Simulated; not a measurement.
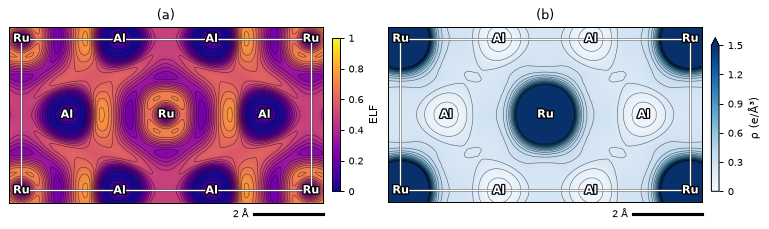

The picture shows: Al2Ru. (a) ELF; (b) valence electron density on the (110) plane of the conventional cell.

Space group I4/mmm; a structure from a database of computed crystals, not necessarily the ambient phase.

Method: Kohn-Sham DFT of a periodic cell, PBEsol, built-in PAW.

```xyz
6
Lattice="3.1207 0.0000 0.0000 0.0000 3.1207 0.0000 0.0000 0.0000 8.4256" Properties=species:S:1:pos:R:3 pbc="T T T"
Ru    0.0000    0.0000    0.0000
Ru    1.5603    1.5603    4.2128
Al    0.0000    0.0000    2.8723
Al    1.5603    1.5603    7.0851
Al    0.0000    0.0000    5.5533
Al    1.5603    1.5603    1.3405
```

Question: What does the map show?

Answer: The section cuts through Ru and Al sites.
Al–Ru (2.58 Å): ρ at the midpoint is about 0.37 e/Å³; the ELF is about 0.40 at the midpoint.
Al–Al (2.68 Å): ρ is about 0.24 e/Å³ halfway; the ELF is about 0.50 at the midpoint.
Al–Ru (2.87 Å): ρ at the midpoint is about 0.3 e/Å³; the ELF is about 0.50 at the midpoint.
Between the atoms the lowest density in this plane is 0.22 e/Å³.
The features right at Ru lie inside the PAW spheres, where the map follows smoothed inner orbitals and isn't to be read closely.

Time and hardware: the PBEsol cell relaxation behind this (3 atoms in its input) took 16 s of wall time on 2 threads of Arm Neoverse V1, with a peak memory of 0.41 GiB. Launch command: `dft run input.yaml --threads 2 --pin off --max-ram 5632MiB --backend cpu --events-out ev --progress --plain --runs-dir out`. The host was shared, so the time is rough. The program was a development build.
